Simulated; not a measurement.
**AlO: geometry relaxation (part 1 of 2)**

System: AlO (slab, 12 atoms in the cell).
Method: DFT PBE, scalar-relativistic, plane waves, PAW, no spin polarisation.

The structure derives from an entry of the Crystallography Open Database. The input holds or restrains some coordinates. Forces given for the steps count only the free coordinates.

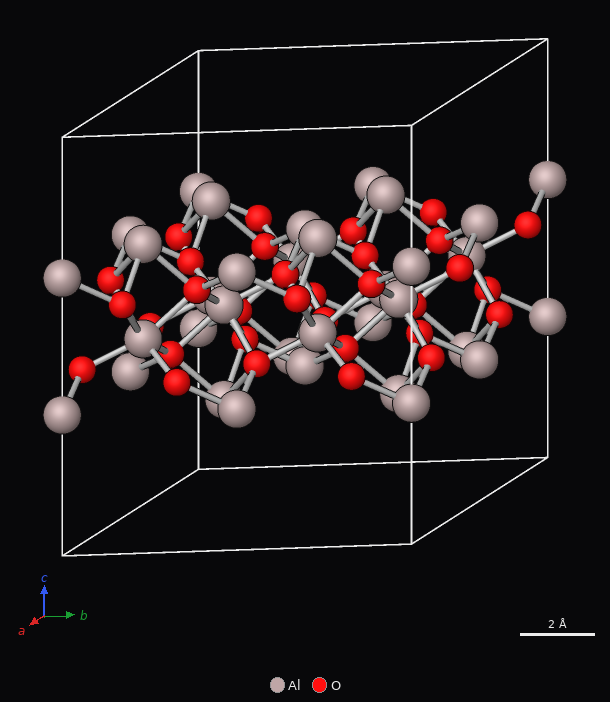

**Figure 1.** The starting structure (ball-and-stick view of the 2 × 2 repeat of the cell, with the vacuum cut short, seen slightly off an axis). An atom can appear more than once, as a periodic image. Near neighbours in the periodic cell (some may lie outside the picture): Al has 3 O at 1.87 to 1.99 Å; O has 4 Al at 1.87 to 1.99 Å; Al has 6 O at 1.87 to 1.99 Å.

Input
```yaml
crystal:
  lattice:
    - [4.8087094082, 0.0, 0.0]
    - [-2.4043547041, 4.1644645069, 0.0]
    - [0.0, 0.0, 21.868257291]
  atoms:
    - { symbol: Al, position: [0.3333333333, 0.6666666667, 0.388691238] }
    - { symbol: Al, position: [0.0, 0.0, 0.4112700321] }
    - { symbol: O, position: [0.3333333333, 0.3604951511, 0.4499903175] }
    - { symbol: O, position: [0.6395048489, 0.9728381822, 0.4499903175] }
    - { symbol: O, position: [0.0271618178, 0.6666666667, 0.4499903175] }
    - { symbol: Al, position: [0.6666666667, 0.3333333333, 0.488710603] }
    - { symbol: Al, position: [0.3333333333, 0.6666666667, 0.511289397] }
    - { symbol: O, position: [0.6666666667, 0.6395048489, 0.5500096825] }
    - { symbol: O, position: [0.3604951511, 0.0271618178, 0.5500096825] }
    - { symbol: O, position: [0.9728381822, 0.3333333333, 0.5500096825] }
    - { symbol: Al, position: [0.0, 0.0, 0.5887299679] }
    - { symbol: Al, position: [0.6666666667, 0.3333333333, 0.611308762] }
basis:
  ecutwfc: 420
kpoints:
  mp_grid: { grid: [6, 6, 1] }
hamiltonian:
  xc: pbe
scf:
  occupations: { method: gaussian, width: 0.05 }
output:
  forces: true
  eigenvalues: true
  write_density: true
  write_potential: true
  elf: true
  volumetric_format: npy
relax:
  adjacent_minimum: "off"
  f_tol: 0.03
  max_steps: 70
  constraints: [{ sites: [0, 1, 2, 3, 4, 5] }]
efield:
  axis: 3
  dipole_correction: true
```

Run on 4 threads of AMD EPYC (Zen 3), 189 GiB of memory available, shared host.

Launched with:
```bash
dft run input.yaml --threads 4 --pin off --max-ram 10240MiB --backend cpu --events-out ev --progress --plain --runs-dir out
```

What the program printed
```
Engine: dft, x86_64-unknown-linux-gnu
Pseudopotentials: kind: paw
Pseudopotential: Al, paw, valence charge 3, recommended cutoff 420 eV (normal), Al.paw
Pseudopotential: O, paw, valence charge 6, recommended cutoff 420 eV (normal), O.paw
Functional definition: PBE
  parameter kappa = 0.804
  parameter beta = 0.06672455060314922
  exchange = pbe_x(kappa = kappa, mu = beta*pi^2/3)
  correlation = pbe_c(beta = beta)
Crystal: 12 atoms, lattice volume = 437.927 Å³
Basis set: ecut = 420 eV, 8449 PW (Γ), exchange–correlation on 72×72×300 points (8 copies of the dense FFT grid, shifted against one another)
Bands: 39, of which v1, the nominal top of the filled ones, is band 27 counted from 1 (26 counted from 0)
Symmetry: 3 space group operations
k-points: 8 of 36 (time reversal used)
Non-local potential: Al, projectors of the file, l = 0: 2, l = 1: 2, l = 2: 1
Non-local potential: O, projectors of the file, l = 0: 2, l = 1: 2, l = 2: 1
PAW form: soft (Blöchl's): semilocal exchange-correlation on the pseudo side does not see the compensation charge
PAW one-centre angular grid: Al, 110 points (default); XC on 64 Gauss nodes
PAW one-centre angular grid: O, 110 points (default); XC on 64 Gauss nodes
Initial density: superposition of atomic densities (neutral atoms: chi_scale 0, normalization atom), corrected by the library's trained network
Initial wavefunctions: pseudopotential atomic-orbital guess
Functional: x = pbe(κ = 0.804, μ = 0.2195149727645171), c = pbe(β = 0.06672455060314922)
SCF iter   1: F=—  HF=-6638.708350 eV  |F-HF|=—  |Δ(HF+E_count)|=         —  Δρ=2.18e-3  dr2=1.27e-1  ethr=1.77e-3  p=0.000 e·Å  D=4.33e-14 V/Å  ΔV_dip=-0.00 eV  dr2_dipole=1.28e-7  V_vac-E_F(+/−)=4.34/4.34 eV  ⟨swp⟩=8.2  Hψ=1786  notcnv=0  defer=32
efield: sawtooth ramp at fractional position 0.9500 (placed from the atoms, in the widest stretch of the axis that holds none; the zero of the levels goes with the place), width 0.1000; the density the first Hamiltonian is built on has a dipole p = 0.000 e·Å; the dipole correction subtracts the counter field D = 4.33e-14 V/Å, which shifts the + side's vacuum level by -0.00 eV against the − side's; the planar-averaged density in the ramp window peaks in size at 1.9e-5 e/Å³
preconditioner: auto → LDOS  [insulator: Δε(μ)=0.342 eV  Ē_g=10.346 eV  σ=0.050 eV  W_gap=0.67  n_scr=66 (ndim 8)  ℏωp=11.5 eV  f_vac=0.600  D(μ)=3.43/eV (n_scr^D=8)  ε∞_Penn≈2.2  β→1.0]
SCF iter   2: F=—  HF=-6638.679940 eV  |F-HF|=—  |Δ(HF+E_count)|=   2.84e-2  Δρ=1.27e-3  dr2=1.13e-2  ethr=2.35e-4  p=-0.000 e·Å  D=-2.10e-5 V/Å  ΔV_dip=0.00 eV  dr2_dipole=3.60e-9  V_vac-E_F(+/−)=4.89/4.89 eV  ⟨swp⟩=4.1  Hψ=653  notcnv=0  defer=56
SCF iter   3: F=—  HF=-6638.680464 eV  |F-HF|=—  |Δ(HF+E_count)|=   5.24e-4  Δρ=7.91e-4  dr2=3.67e-3  ethr=2.09e-5  p=-0.000 e·Å  D=-4.79e-6 V/Å  ΔV_dip=0.00 eV  dr2_dipole=3.20e-9  V_vac-E_F(+/−)=4.95/4.95 eV  ⟨swp⟩=2.8  Hψ=631  notcnv=0  defer=56
SCF iter   4: F=—  HF=-6638.679474 eV  |F-HF|=—  |Δ(HF+E_count)|=   9.90e-4  Δρ=2.54e-4  dr2=2.93e-4  ethr=6.80e-6  p=-0.000 e·Å  D=-5.32e-6 V/Å  ΔV_dip=0.00 eV  dr2_dipole=1.19e-9  V_vac-E_F(+/−)=4.97/4.97 eV  ⟨swp⟩=2.2  Hψ=498  notcnv=0  defer=56
SCF iter   5: F=—  HF=-6638.679474 eV  |F-HF|=—  |Δ(HF+E_count)|=   2.44e-7  Δρ=7.81e-5  dr2=2.87e-5  ethr=5.43e-7  p=-0.000 e·Å  D=-2.03e-6 V/Å  ΔV_dip=0.00 eV  dr2_dipole=2.85e-10  V_vac-E_F(+/−)=4.97/4.97 eV  ⟨swp⟩=2.4  Hψ=514  notcnv=0  defer=56
SCF iter   6: F=-6638.679474 eV  HF=-6638.679477 eV  |F-HF|=2.68e-6  |Δ(HF+E_count)|=   3.09e-6  Δρ=2.77e-5  dr2=6.61e-6  ethr=4.17e-8  p=-0.000 e·Å  D=-7.64e-7 V/Å  ΔV_dip=0.00 eV  dr2_dipole=8.52e-11  V_vac-E_F(+/−)=4.97/4.97 eV  ⟨swp⟩=27.6  Hψ=4257  notcnv=0
SCF 1 converged in 6 iterations: F = -6638.679474 eV  dr2 = 6.61e-6
  greatest PAW one-centre occupation: 0.863 electrons in one spin orbital (limit 2), on the O atom at site 4 (counted from 0), in its partial waves of l = 0
relax step   1: F+E_penalty+E_count = -6638.67947441 eV  Δ(F+E_penalty+E_count) = +0.000e0 eV  max|allowed force component| = 9.403e-1 eV/Å  Δτ_max = 0.0000 Å  (6 SCF iters, dr2 threshold 2.25e-5 eV, accepted)
Initial density: handed on by an earlier stage of this run
Initial wavefunctions: those handed on with the density
iter 1 solved again at ethr=1.13e-5 eV; its pass at ethr=3.10e-3 eV (dr2=6.11e-3 eV) is discarded
SCF iter   1: F=—  HF=-6638.714179 eV  |F-HF|=—  |Δ(HF+E_count)|=         —  Δρ=7.15e-4  dr2=6.30e-3  ethr=1.13e-5  p=-0.000 e·Å  D=-7.62e-7 V/Å  ΔV_dip=0.00 eV  dr2_dipole=1.18e-4  V_vac-E_F(+/−)=5.00/5.00 eV  ⟨swp⟩=2.0  Hψ=1017  notcnv=0  defer=56
efield: sawtooth ramp at fractional position 0.9500 (handed on by an earlier solve), width 0.1000; the density the first Hamiltonian is built on has a dipole p = -0.000 e·Å; the dipole correction subtracts the counter field D = -7.62e-7 V/Å, which shifts the + side's vacuum level by +0.00 eV against the − side's; the planar-averaged density in the ramp window peaks in size at 2.3e-6 e/Å³
preconditioner: auto → LDOS  [insulator: Δε(μ)=0.334 eV  Ē_g=10.502 eV  σ=0.050 eV  W_gap=0.67  n_scr=66 (ndim 8)  ℏωp=11.5 eV  f_vac=0.598  D(μ)=3.43/eV (n_scr^D=8)  ε∞_Penn≈2.2  β→1.0]
SCF iter   2: F=—  HF=-6638.712724 eV  |F-HF|=—  |Δ(HF+E_count)|=   1.46e-3  Δρ=6.01e-4  dr2=1.47e-3  ethr=1.13e-5  p=0.002 e·Å  D=6.41e-4 V/Å  ΔV_dip=-0.01 eV  dr2_dipole=2.66e-5  V_vac-E_F(+/−)=4.96/4.98 eV  ⟨swp⟩=2.0  Hψ=439  notcnv=0  defer=56
SCF iter   3: F=—  HF=-6638.712437 eV  |F-HF|=—  |Δ(HF+E_count)|=   2.87e-4  Δρ=2.07e-4  dr2=2.24e-4  ethr=2.72e-6  p=0.002 e·Å  D=7.29e-4 V/Å  ΔV_dip=-0.02 eV  dr2_dipole=3.21e-6  V_vac-E_F(+/−)=4.96/4.98 eV  ⟨swp⟩=2.0  Hψ=463  notcnv=0  defer=56
SCF iter   4: F=-6638.712417 eV  HF=-6638.712442 eV  |F-HF|=2.47e-5  |Δ(HF+E_count)|=   4.83e-6  Δρ=6.67e-5  dr2=3.77e-5  ethr=1.02e-7  p=0.002 e·Å  D=8.37e-4 V/Å  ΔV_dip=-0.02 eV  dr2_dipole=3.06e-6  V_vac-E_F(+/−)=4.96/4.98 eV  ⟨swp⟩=24.5  Hψ=4114  notcnv=0
SCF 2 converged in 4 iterations: F = -6638.712417 eV  dr2 = 3.77e-5
relax step   2: F+E_penalty+E_count = -6638.71241747 eV  Δ(F+E_penalty+E_count) = -3.294e-2 eV  max|allowed force component| = 5.545e-1 eV/Å  Δτ_max = 0.0328 Å  (4 SCF iters, dr2 threshold 5.53e-5 eV, accepted)
SCF iter   1: F=—  HF=-6638.745550 eV  |F-HF|=—  |Δ(HF+E_count)|=         —  Δρ=1.37e-3  dr2=2.51e-2  ethr=1.64e-4  p=0.002 e·Å  D=8.37e-4 V/Å  ΔV_dip=-0.02 eV  dr2_dipole=9.97e-4  V_vac-E_F(+/−)=5.02/5.04 eV  ⟨swp⟩=3.2  Hψ=736  notcnv=0  defer=55
efield: sawtooth ramp at fractional position 0.9500 (handed on by an earlier solve), width 0.1000; the density the first Hamiltonian is built on has a dipole p = 0.002 e·Å; the dipole correction subtracts the counter field D = 8.37e-4 V/Å, which shifts the + side's vacuum level by -0.02 eV against the − side's; the planar-averaged density in the ramp window peaks in size at 2.6e-6 e/Å³
preconditioner: auto → LDOS  [insulator: Δε(μ)=0.302 eV  Ē_g=10.413 eV  σ=0.050 eV  W_gap=0.67  n_scr=66 (ndim 8)  ℏωp=11.5 eV  f_vac=0.597  D(μ)=3.43/eV (n_scr^D=8)  ε∞_Penn≈2.2  β→1.0]
SCF iter   2: F=—  HF=-6638.738619 eV  |F-HF|=—  |Δ(HF+E_count)|=   6.93e-3  Δρ=9.61e-4  dr2=6.54e-3  ethr=4.64e-5  p=0.004 e·Å  D=1.69e-3 V/Å  ΔV_dip=-0.04 eV  dr2_dipole=7.59e-4  V_vac-E_F(+/−)=4.97/5.01 eV  ⟨swp⟩=3.4  Hψ=786  notcnv=0  defer=55
SCF iter   3: F=—  HF=-6638.737053 eV  |F-HF|=—  |Δ(HF+E_count)|=   1.57e-3  Δρ=2.91e-4  dr2=1.79e-3  ethr=1.21e-5  p=0.007 e·Å  D=3.04e-3 V/Å  ΔV_dip=-0.07 eV  dr2_dipole=4.15e-4  V_vac-E_F(+/−)=4.96/5.02 eV  ⟨swp⟩=2.0  Hψ=420  notcnv=0  defer=55
SCF iter   4: F=—  HF=-6638.736914 eV  |F-HF|=—  |Δ(HF+E_count)|=   1.39e-4  Δρ=1.55e-4  dr2=5.18e-4  ethr=3.32e-6  p=0.011 e·Å  D=4.38e-3 V/Å  ΔV_dip=-0.10 eV  dr2_dipole=1.35e-4  V_vac-E_F(+/−)=4.94/5.04 eV  ⟨swp⟩=2.9  Hψ=430  notcnv=0  defer=55
SCF iter   5: F=—  HF=-6638.736835 eV  |F-HF|=—  |Δ(HF+E_count)|=   7.91e-5  Δρ=7.58e-5  dr2=9.98e-5  ethr=9.59e-7  p=0.012 e·Å  D=5.01e-3 V/Å  ΔV_dip=-0.11 eV  dr2_dipole=3.29e-5  V_vac-E_F(+/−)=4.94/5.05 eV  ⟨swp⟩=2.6  Hψ=468  notcnv=0  defer=55
SCF iter   6: F=—  HF=-6638.736815 eV  |F-HF|=—  |Δ(HF+E_count)|=   2.05e-5  Δρ=6.28e-5  dr2=2.40e-5  ethr=1.85e-7  p=0.013 e·Å  D=5.41e-3 V/Å  ΔV_dip=-0.12 eV  dr2_dipole=3.57e-6  V_vac-E_F(+/−)=4.94/5.05 eV  ⟨swp⟩=2.1  Hψ=460  notcnv=0  defer=55
SCF iter   7: F=-6638.736815 eV  HF=-6638.736812 eV  |F-HF|=2.89e-6  |Δ(HF+E_count)|=   3.08e-6  Δρ=2.04e-5  dr2=2.74e-6  ethr=3.56e-8  p=0.013 e·Å  D=5.50e-3 V/Å  ΔV_dip=-0.12 eV  dr2_dipole=4.43e-7  V_vac-E_F(+/−)=4.94/5.06 eV  ⟨swp⟩=27.2  Hψ=4130  notcnv=0
SCF 3 converged in 7 iterations: F = -6638.736815 eV  dr2 = 2.74e-6
  greatest PAW one-centre occupation: 0.863 electrons in one spin orbital (limit 2), on the O atom at site 3 (counted from 0), in its partial waves of l = 0
relax step   3: F+E_penalty+E_count = -6638.73681471 eV  Δ(F+E_penalty+E_count) = -2.440e-2 eV  max|allowed force component| = 1.623e-1 eV/Å  Δτ_max = 0.0408 Å  (7 SCF iters, dr2 threshold 1.92e-5 eV, accepted)
SCF iter   1: F=—  HF=-6638.738846 eV  |F-HF|=—  |Δ(HF+E_count)|=         —  Δρ=2.12e-4  dr2=6.89e-4  ethr=3.04e-5  p=0.013 e·Å  D=5.50e-3 V/Å  ΔV_dip=-0.12 eV  dr2_dipole=1.60e-4  V_vac-E_F(+/−)=4.94/5.06 eV  ⟨swp⟩=2.0  Hψ=680  notcnv=0  defer=55
efield: sawtooth ramp at fractional position 0.9500 (handed on by an earlier solve), width 0.1000; the density the first Hamiltonian is built on has a dipole p = 0.013 e·Å; the dipole correction subtracts the counter field D = 5.50e-3 V/Å, which shifts the + side's vacuum level by -0.12 eV against the − side's; the planar-averaged density in the ramp window peaks in size at 2.8e-6 e/Å³
preconditioner: auto → LDOS  [insulator: Δε(μ)=0.273 eV  Ē_g=10.344 eV  σ=0.050 eV  W_gap=0.67  n_scr=66 (ndim 8)  ℏωp=11.5 eV  f_vac=0.597  D(μ)=3.43/eV (n_scr^D=8)  ε∞_Penn≈2.2  β→1.0]
SCF iter   2: F=—  HF=-6638.738827 eV  |F-HF|=—  |Δ(HF+E_count)|=   1.89e-5  Δρ=1.28e-4  dr2=1.70e-4  ethr=1.28e-6  p=0.014 e·Å  D=5.98e-3 V/Å  ΔV_dip=-0.13 eV  dr2_dipole=4.68e-5  V_vac-E_F(+/−)=4.94/5.07 eV  ⟨swp⟩=3.0  Hψ=749  notcnv=0  defer=55
SCF iter   3: F=—  HF=-6638.738794 eV  |F-HF|=—  |Δ(HF+E_count)|=   3.27e-5  Δρ=6.03e-5  dr2=7.37e-5  ethr=3.14e-7  p=0.016 e·Å  D=6.46e-3 V/Å  ΔV_dip=-0.14 eV  dr2_dipole=2.14e-5  V_vac-E_F(+/−)=4.93/5.07 eV  ⟨swp⟩=2.0  Hψ=426  notcnv=0  defer=55
SCF iter   4: F=—  HF=-6638.738779 eV  |F-HF|=—  |Δ(HF+E_count)|=   1.52e-5  Δρ=2.00e-5  dr2=1.38e-5  ethr=1.36e-7  p=0.016 e·Å  D=6.79e-3 V/Å  ΔV_dip=-0.15 eV  dr2_dipole=3.95e-6  V_vac-E_F(+/−)=4.93/5.08 eV  ⟨swp⟩=2.5  Hψ=434  notcnv=0  defer=55
SCF iter   5: F=-6638.738778 eV  HF=-6638.738779 eV  |F-HF|=1.14e-6  |Δ(HF+E_count)|=   4.40e-8  Δρ=1.67e-5  dr2=1.73e-6  ethr=4.18e-9  p=0.017 e·Å  D=6.96e-3 V/Å  ΔV_dip=-0.15 eV  dr2_dipole=3.03e-7  V_vac-E_F(+/−)=4.93/5.08 eV  ⟨swp⟩=20.5  Hψ=3411  notcnv=0
SCF 4 converged in 5 iterations: F = -6638.738778 eV  dr2 = 1.73e-6
relax step   4: F+E_penalty+E_count = -6638.73877770 eV  Δ(F+E_penalty+E_count) = -1.963e-3 eV  max|allowed force component| = 9.761e-2 eV/Å  Δτ_max = 0.0088 Å  (5 SCF iters, dr2 threshold 2.26e-6 eV, accepted)
SCF iter   1: F=—  HF=-6638.740262 eV  |F-HF|=—  |Δ(HF+E_count)|=         —  Δρ=3.11e-4  dr2=6.62e-4  ethr=3.50e-5  p=0.017 e·Å  D=6.96e-3 V/Å  ΔV_dip=-0.15 eV  dr2_dipole=8.05e-5  V_vac-E_F(+/−)=4.92/5.07 eV  ⟨swp⟩=2.0  Hψ=696  notcnv=0  defer=55
efield: sawtooth ramp at fractional position 0.9500 (handed on by an earlier solve), width 0.1000; the density the first Hamiltonian is built on has a dipole p = 0.017 e·Å; the dipole correction subtracts the counter field D = 6.96e-3 V/Å, which shifts the + side's vacuum level by -0.15 eV against the − side's; the planar-averaged density in the ramp window peaks in size at 2.5e-6 e/Å³
preconditioner: auto → LDOS  [insulator: Δε(μ)=0.259 eV  Ē_g=10.340 eV  σ=0.050 eV  W_gap=0.67  n_scr=66 (ndim 8)  ℏωp=11.5 eV  f_vac=0.597  D(μ)=3.43/eV (n_scr^D=8)  ε∞_Penn≈2.2  β→1.0]
SCF iter   2: F=—  HF=-6638.740085 eV  |F-HF|=—  |Δ(HF+E_count)|=   1.77e-4  Δρ=1.74e-4  dr2=2.02e-4  ethr=1.23e-6  p=0.018 e·Å  D=7.42e-3 V/Å  ΔV_dip=-0.16 eV  dr2_dipole=1.68e-5  V_vac-E_F(+/−)=4.92/5.08 eV  ⟨swp⟩=3.5  Hψ=758  notcnv=0  defer=55
SCF iter   3: F=—  HF=-6638.740027 eV  |F-HF|=—  |Δ(HF+E_count)|=   5.77e-5  Δρ=4.66e-5  dr2=4.03e-5  ethr=3.73e-7  p=0.019 e·Å  D=7.66e-3 V/Å  ΔV_dip=-0.17 eV  dr2_dipole=1.06e-5  V_vac-E_F(+/−)=4.92/5.09 eV  ⟨swp⟩=2.1  Hψ=422  notcnv=0  defer=55
SCF iter   4: F=—  HF=-6638.740125 eV  |F-HF|=—  |Δ(HF+E_count)|=   9.78e-5  Δρ=2.36e-5  dr2=1.13e-5  ethr=7.47e-8  p=0.019 e·Å  D=7.85e-3 V/Å  ΔV_dip=-0.17 eV  dr2_dipole=2.91e-6  V_vac-E_F(+/−)=4.92/5.09 eV  ⟨swp⟩=2.4  Hψ=447  notcnv=0  defer=55
SCF iter   5: F=—  HF=-6638.740124 eV  |F-HF|=—  |Δ(HF+E_count)|=   9.01e-7  Δρ=1.82e-5  dr2=2.13e-6  ethr=2.09e-8  p=0.019 e·Å  D=8.01e-3 V/Å  ΔV_dip=-0.18 eV  dr2_dipole=2.60e-7  V_vac-E_F(+/−)=4.92/5.09 eV  ⟨swp⟩=2.6  Hψ=466  notcnv=0  defer=55
SCF iter   6: F=—  HF=-6638.740124 eV  |F-HF|=—  |Δ(HF+E_count)|=   2.63e-7  Δρ=8.62e-6  dr2=3.18e-7  ethr=3.95e-9  p=0.020 e·Å  D=8.09e-3 V/Å  ΔV_dip=-0.18 eV  dr2_dipole=2.30e-11  V_vac-E_F(+/−)=4.92/5.09 eV  ⟨swp⟩=2.8  Hψ=595  notcnv=0  defer=55
SCF iter   7: F=-6638.740124 eV  HF=-6638.740124 eV  |F-HF|=9.35e-8  |Δ(HF+E_count)|=   6.73e-8  Δρ=2.24e-6  dr2=3.29e-8  ethr=1.85e-10  p=0.020 e·Å  D=8.09e-3 V/Å  ΔV_dip=-0.18 eV  dr2_dipole=1.18e-9  V_vac-E_F(+/−)=4.92/5.09 eV  ⟨swp⟩=21.5  Hψ=3094  notcnv=0
SCF 5 converged in 7 iterations: F = -6638.740124 eV  dr2 = 3.29e-8
relax step   5: F+E_penalty+E_count = -6638.74012380 eV  Δ(F+E_penalty+E_count) = -1.346e-3 eV  max|allowed force component| = 4.089e-2 eV/Å  Δτ_max = 0.0159 Å  (7 SCF iters, accepted)
SCF iter   1: F=—  HF=-6638.740072 eV  |F-HF|=—  |Δ(HF+E_count)|=         —  Δρ=8.22e-5  dr2=7.80e-5  ethr=5.31e-7  p=0.020 e·Å  D=8.09e-3 V/Å  ΔV_dip=-0.18 eV  dr2_dipole=1.14e-5  V_vac-E_F(+/−)=4.91/5.09 eV  ⟨swp⟩=2.1  Hψ=671  notcnv=0  defer=26
efield: sawtooth ramp at fractional position 0.9500 (handed on by an earlier solve), width 0.1000; the density the first Hamiltonian is built on has a dipole p = 0.020 e·Å; the dipole correction subtracts the counter field D = 8.09e-3 V/Å, which shifts the + side's vacuum level by -0.18 eV against the − side's; the planar-averaged density in the ramp window peaks in size at 2.4e-6 e/Å³
preconditioner: auto → LDOS  [insulator: Δε(μ)=0.246 eV  Ē_g=10.339 eV  σ=0.050 eV  W_gap=0.67  n_scr=66 (ndim 8)  ℏωp=11.5 eV  f_vac=0.597  D(μ)=3.43/eV (n_scr^D=8)  ε∞_Penn≈2.2  β→1.0]
SCF iter   2: F=—  HF=-6638.740161 eV  |F-HF|=—  |Δ(HF+E_count)|=   8.92e-5  Δρ=5.30e-5  dr2=2.46e-5  ethr=1.44e-7  p=0.019 e·Å  D=7.92e-3 V/Å  ΔV_dip=-0.17 eV  dr2_dipole=3.37e-6  V_vac-E_F(+/−)=4.91/5.09 eV  ⟨swp⟩=3.6  Hψ=774  notcnv=0  defer=37
SCF iter   3: F=—  HF=-6638.740154 eV  |F-HF|=—  |Δ(HF+E_count)|=   6.80e-6  Δρ=1.54e-5  dr2=5.62e-6  ethr=4.56e-8  p=0.019 e·Å  D=7.80e-3 V/Å  ΔV_dip=-0.17 eV  dr2_dipole=1.65e-6  V_vac-E_F(+/−)=4.92/5.09 eV  ⟨swp⟩=2.0  Hψ=425  notcnv=0  defer=37
SCF iter   4: F=—  HF=-6638.740154 eV  |F-HF|=—  |Δ(HF+E_count)|=   4.26e-7  Δρ=1.97e-5  dr2=2.58e-6  ethr=1.04e-8  p=0.019 e·Å  D=7.73e-3 V/Å  ΔV_dip=-0.17 eV  dr2_dipole=5.41e-7  V_vac-E_F(+/−)=4.92/5.08 eV  ⟨swp⟩=2.0  Hψ=422  notcnv=0  defer=37
SCF iter   5: F=—  HF=-6638.740153 eV  |F-HF|=—  |Δ(HF+E_count)|=   6.39e-7  Δρ=7.23e-6  dr2=3.85e-7  ethr=4.78e-9  p=0.019 e·Å  D=7.66e-3 V/Å  ΔV_dip=-0.17 eV  dr2_dipole=3.53e-8  V_vac-E_F(+/−)=4.92/5.08 eV  ⟨swp⟩=2.1  Hψ=470  notcnv=0  defer=37
SCF iter   6: F=-6638.740154 eV  HF=-6638.740153 eV  |F-HF|=1.93e-7  |Δ(HF+E_count)|=   6.00e-8  Δρ=2.93e-6  dr2=5.96e-8  ethr=1.85e-10  p=0.018 e·Å  D=7.64e-3 V/Å  ΔV_dip=-0.17 eV  dr2_dipole=1.10e-9  V_vac-E_F(+/−)=4.92/5.08 eV  ⟨swp⟩=17.0  Hψ=2953  notcnv=0
SCF 6 converged in 6 iterations: F = -6638.740154 eV  dr2 = 5.96e-8
relax step   6: F+E_penalty+E_count = -6638.74015351 eV  Δ(F+E_penalty+E_count) = -2.971e-5 eV  max|allowed force component| = 1.675e-2 eV/Å  Δτ_max = 0.0032 Å  (6 SCF iters, accepted)
```

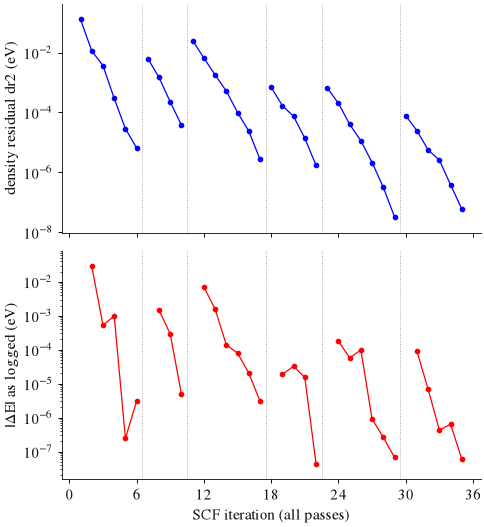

**Figure 2.** Convergence of the self-consistent field: density residual dr2 and size of the energy change against the SCF iteration. The dotted lines part the SCF passes of the relaxation: geometry steps, rejected trials and re-solves on a re-selected basis. The 6 passes take 4 to 7 iterations each, 35 in all.
